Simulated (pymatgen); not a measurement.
# Powder pattern of SrNi₂As₂

SrNi₂As₂ is tetragonal, space group I4/mmm (No. 139). The X-ray powder pattern was calculated from the crystal structure from 5° to 85° for Co Kα radiation (1.7903 Å) (kinematic theory, neutral, spherical atoms, the atoms at rest). Lines under 0.5 % of the strongest are left out.

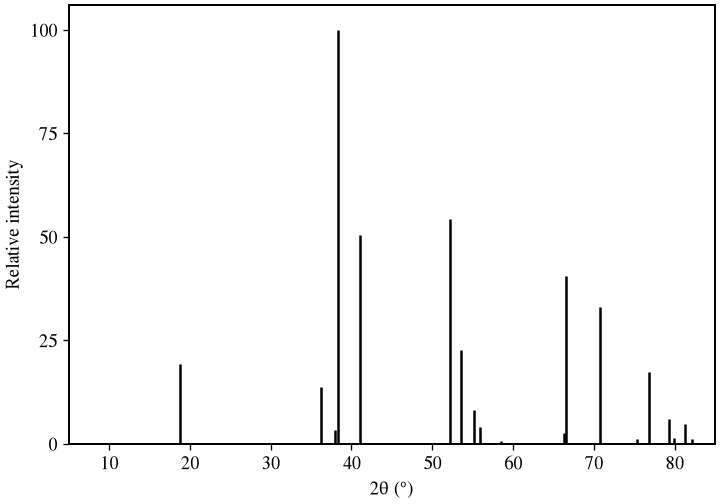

## Questions

1. Which spacing of lattice planes gives the strongest line?
2. Where would the line at 52.15° stand with Mo Kα radiation (0.71073 Å)?
3. (200) stands at 52.15° and (002) at 18.75°. What are a and c of this tetragonal cell?

## Answers

1. d = λ / (2 sin θ) = 1.7903 / (2 × sin 19.185°) = 2.724 Å; the planes are (103).
2. The spacing stays at 2.037 Å, so sin θ = 0.71073 / (2 × 2.037) = 0.1745 and 2θ = 20.1°.
3. (200) gives a = d√(h² + k²) = 2.037 × 2.000 = 4.07 Å; (002) gives c = 2d = 2 × 5.496 = 10.99 Å.

Measured cost: 2.1 s on 1 thread of Intel Xeon Platinum 8488C (Sapphire Rapids), shared host (pymatgen, X-ray powder pattern, SrNi2As2).
